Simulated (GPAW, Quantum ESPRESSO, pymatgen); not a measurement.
# Which functional reproduces the cell of V3Si?, part 2 of 2

The experiment: a structure determination of V3Si (Physica Status Solidi, Sectio A: Applied Research 44 499 1977; from the Crystallography Open Database) gives coordinates of symmetry Pm-3n and, in the standard setting, a = 4.7249 Å; the temperature isn't stated. Of 3 other database entries left by a screen for date, conditions and known doubts (one for each paper, copies merged, outliers from papers on other subjects dropped), 3 agree within 0.3 % on the edges; their volumes differ by -0.2 to +0.8 %. An edge of 4.7243 Å at 300 K is reported in arxiv:2309.11055. The runs start from another database entry of the same phase, one of these (a = 4.7320 Å). The calculations give a static lattice, without the thermal and zero-point expansion that the measured cell holds, so a cell somewhat smaller than measured can be the better one. How near does each level of theory come, and at what cost?

Plane-wave DFT relaxations.

So far, conv a (Å): step 2 (PBE, the base run (Quantum ESPRESSO, GBRV 1.5 ultrasoft)) 4.70; step 3 (PBEsol) 4.65; step 4 (LDA) 4.61; step 5 (vdW-DF-cx) 4.66.

## (6) rev-vdW-DF2

Level of this step: DFT, rev-vdW-DF2, plane waves, GBRV 1.5 ultrasoft potentials, scalar-relativistic, ferromagnetic start, cell and ions relaxed at zero pressure, no thermal or zero-point expansion (Quantum ESPRESSO).

rev-vdW-DF2 pairs the second vdW-DF kernel with a softer exchange; it runs on the PBE potentials.

File pw.in:

```
&control
  calculation = 'vc-relax'
  pseudo_dir = './'
  outdir = './tmp'
  disk_io = 'none'
  tstress = .true.
  tprnfor = .true.
  forc_conv_thr = 3.89e-04
  etot_conv_thr = 1.0e-4
  nstep = 60
/
&system
  ibrav = 0
  nat = 8
  ntyp = 2
  ecutwfc = 40
  ecutrho = 240
  occupations = 'smearing'
  smearing = 'fd'
  degauss = 0.00367
  input_dft = 'vdw-df2-b86r'
  nspin = 2
  starting_magnetization(1) = 0.40
/
&electrons
  conv_thr = 4.0e-08
  mixing_beta = 0.4
  electron_maxstep = 120
/
&ions
/
&cell
  press_conv_thr = 0.15
/
ATOMIC_SPECIES
  V 50.941 v_pbe_v1.4.uspp.F.UPF
  Si 28.085 si_pbe_v1.uspp.F.UPF
CELL_PARAMETERS angstrom
  4.73200000 0.00000000 0.00000000
  0.00000000 4.73200000 0.00000000
  0.00000000 0.00000000 4.73200000
ATOMIC_POSITIONS crystal
  V 0.25000000 0.00000000 0.50000000
  V 0.50000000 0.75000000 0.00000000
  V 0.75000000 0.00000000 0.50000000
  V 0.50000000 0.25000000 0.00000000
  V 0.00000000 0.50000000 0.75000000
  V 0.00000000 0.50000000 0.25000000
  Si 0.00000000 0.00000000 0.00000000
  Si 0.50000000 0.50000000 0.50000000
K_POINTS automatic
  7 7 7 0 0 0
```

Started as:

```sh
OMP_NUM_THREADS=1 mpirun -n 4 pw.x -nk 4 -in pw.in > pw.x.log
```

The log of the run:

```text
[banner, memory and clock lines left out]
Program PWSCF v.7.5 starts

          URL

     IMPORTANT: XC functional enforced from input :
     Exchange-correlation= VDW-DF2-B86R
                           (   1   4  26   0   2   0   0)
     Any further DFT definition will be discarded
     Please, verify this is what you really want

     Message from routine setup:
[...]
Message from routine punch:
     Nothing written, as per user request (disk_io='none')

     [... timings left out ...]
Note: The following floating-point exceptions are signalling: IEEE_UNDERFLOW_FLAG
Note: The following floating-point exceptions are signalling: IEEE_UNDERFLOW_FLAG
Note: The following floating-point exceptions are signalling: IEEE_UNDERFLOW_FLAG
Note: The following floating-point exceptions are signalling: IEEE_UNDERFLOW_FLAG
[key lines of the parts left out:]
!    total energy              =    -890.17043768 Ry
total magnetization       =    -0.00 Bohr mag/cell
the Fermi energy is    16.0328 ev
convergence has been achieved in  13 iterations
```

It took 3.8 min on 4 MPI ranks of Arm Neoverse V1, shared host; peak memory 0.9 GiB; 15 min of CPU time.

Conventional cell: a = 4.6767 Å (-1.02 %); volume 12.786 Å³ an atom; the starting moments died out.

rev-vdW-DF2: volume error -3.0 %, against -1.6 % for PBE; the edges move by 0.50 % at most.

## (7) PBE (GPAW)

PBE is run once more in GPAW, as an independent check.

File run.py:

```python
from ase import Atoms
from ase.constraints import FixSymmetry
from ase.filters import FrechetCellFilter
from ase.optimize import BFGS
from ase.parallel import parprint
from gpaw import GPAW, PW, FermiDirac

atoms = Atoms(["V", "V", "V", "V", "V", "V", "Si", "Si"],
              cell=[[4.732, 0.0, 0.0], [0.0, 4.732, 0.0], [0.0, 0.0, 4.732]],
              scaled_positions=[[0.25, 0.0, 0.5], [0.5, 0.75, 0.0], [0.75, 0.0, 0.5], [0.5, 0.25, 0.0], [0.0, 0.5, 0.75], [0.0, 0.5, 0.25], [0.0, 0.0, 0.0], [0.5, 0.5, 0.5]],
              magmoms=[2.0, 2.0, 2.0, 2.0, 2.0, 2.0, 0.0, 0.0],
              pbc=True)
atoms.calc = GPAW(mode=PW(700), xc="PBE", kpts={"size": (7, 7, 7), "gamma": True},
                  occupations=FermiDirac(0.05), convergence={"density": 1e-6}, maxiter=150, txt="gpaw.txt")
atoms.set_constraint(FixSymmetry(atoms))
opt = BFGS(FrechetCellFilter(atoms), trajectory="relax.traj")
done = opt.run(fmax=0.01, steps=60)
parprint("converged:", done)
parprint("cell:", atoms.cell.cellpar().round(5))
parprint("pressure (GPa): %.3f" % (-atoms.get_stress()[:3].mean() * 160.21766))
```

Started as:

```sh
OMP_NUM_THREADS=1 mpirun -n 4 gpaw python run.py > run.log
```

The log of the run:

```text
Step     Time          Energy          fmax
BFGS:    0 --:--:--      -65.579127        0.189321
BFGS:    1 --:--:--      -65.580595        0.173823
BFGS:    2 --:--:--      -65.588364        0.002657
converged: True
cell: [ 4.7125  4.7125  4.7125 90.     90.     90.    ]
pressure (GPa): 0.033
```

Conventional cell: a = 4.7125 Å (-0.26 %); volume 13.082 Å³ an atom; the starting moments died out.

PBE (GPAW): volume error -0.8 %, against -1.6 % for PBE; the edges move by 0.27 % at most; the session doesn't test why, and the cutoff of that run wasn't checked.

## (8) PBE-D3(BJ)

Semilocal functionals miss long-range dispersion, so an attractive term is added, which should shrink the cell.

pw.in: that of step 6 with these lines changed.

```diff
@@ -20,3 +20,5 @@
   degauss = 0.00367
-  input_dft = 'vdw-df2-b86r'
+  vdw_corr = 'dft-d3'
+  dftd3_version = 4
+  dftd3_threebody = .false.
   nspin = 2
```

Started as:

```sh
OMP_NUM_THREADS=1 mpirun -n 4 pw.x -nk 4 -in pw.in > pw.x.log
```

The log of the run:

```text
[banner, memory and clock lines left out]
Program PWSCF v.7.5 starts

          URL

     Message from routine setup:
     using ibrav=0 with symmetry is DISCOURAGED, use correct ibrav instead

     G-vector sticks info

     bravais-lattice index     =            0
     lattice parameter (alat)  =       8.9422  a.u.
     unit-cell volume          =     715.0408 (a.u.)^3
     number of atoms/cell      =            8
[...]
Message from routine punch:
     Nothing written, as per user request (disk_io='none')

     [... timings left out ...]
Note: The following floating-point exceptions are signalling: IEEE_UNDERFLOW_FLAG
Note: The following floating-point exceptions are signalling: IEEE_UNDERFLOW_FLAG
Note: The following floating-point exceptions are signalling: IEEE_UNDERFLOW_FLAG
Note: The following floating-point exceptions are signalling: IEEE_UNDERFLOW_FLAG
[key lines of the parts left out:]
!    total energy              =    -890.30683982 Ry
total magnetization       =    -0.00 Bohr mag/cell
the Fermi energy is    16.6318 ev
convergence has been achieved in  13 iterations
```

Elapsed: 3.3 min, on 4 MPI ranks; peak memory 0.66 GiB; 13 min of CPU time.

Conventional cell: a = 4.6335 Å (-1.93 %); volume 12.435 Å³ an atom; the starting moments died out.

PBE-D3(BJ): volume error -5.7 %, against -1.6 % for PBE; the edges move by 1.42 % at most.

## (9) Side by side

| run | Δa (%) | ΔV (%) | wall time |
| --- | --- | --- | --- |
| PBE | -0.53 | -1.6 | 3.3 min |
| PBEsol | -1.61 | -4.8 | 3.1 min |
| LDA | -2.50 | -7.3 | 3.1 min |
| vdW-DF-cx | -1.40 | -4.2 | 3.9 min |
| rev-vdW-DF2 | -1.02 | -3.0 | 3.8 min |
| PBE (GPAW) | -0.26 | -0.8 | – |
| PBE-D3(BJ) | -1.93 | -5.7 | 3.3 min |

Quantum ESPRESSO times are on 4 MPI ranks of Arm Neoverse V1, shared host.

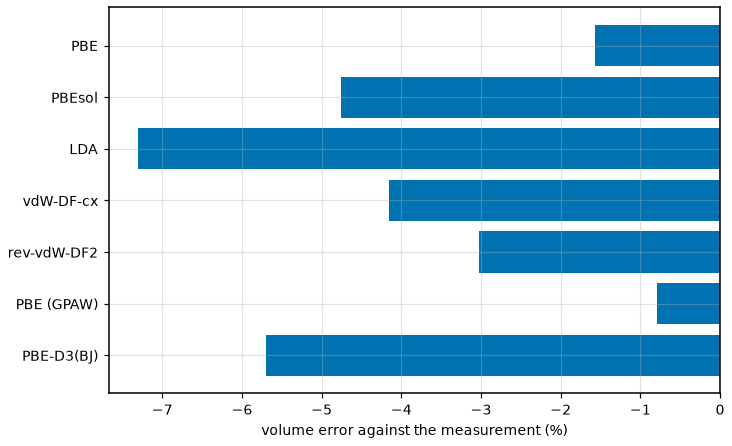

Volume error of each run; bars to the left are cells smaller than measured.

## (10) Outcome

* measured volume: 13.185 Å³ an atom
* range over the levels shown, base settings: -7.3 to -1.6 %
* a, PBE: 4.7000 Å (measured 4.7249 Å)

Among the levels shown here at base settings, second runs of a level in another program or with other potentials apart, nearest the measured volume is PBE (-1.6 %) and furthest LDA (-7.3 %). Thermal and zero-point motion add to the measured volume, from a few tenths of a percent in stiff or open networks to a few percent in soft salts, soft metals and crystals of the lightest elements, and a static lattice lacks it, so the fair target lies somewhat below the measured value, by an amount that wasn't calculated. The other entries differ from the reference by up to 0.8 % in volume. The order among levels that lie close together is therefore not settled, and convergence was looked at for the base level at most. Even PBE lies below the measured volume. Dispersion changes the volume by -4.1 points in PBE-D3(BJ). PBE (GPAW) lands +0.8 points from the PBE run in Quantum ESPRESSO; the session doesn't test why, and the cutoff of that run wasn't checked. Among the Quantum ESPRESSO levels shown, wall times run from 3.1 min (PBEsol) to 3.9 min (vdW-DF-cx); they depend on the number of relaxation steps and on a shared host as well as on the functional. The series held 12 more runs that this account leaves out, of which 1 used unsound settings on purpose. Further levels at base settings are among them, so «nearest», «furthest» and the ranges hold for the levels shown alone.

[Logs are printed without paths, hosts, clocks, repeated set-up lines and the standing remarks that a program may print on its own settings, such as how far it seeks lower states.]

[Hosts, paths, dates, database ids (printed as entryN), source tags and the programs' standing remarks are cut or masked in the printed files.]

[Quantum ESPRESSO's closing line is left out.]
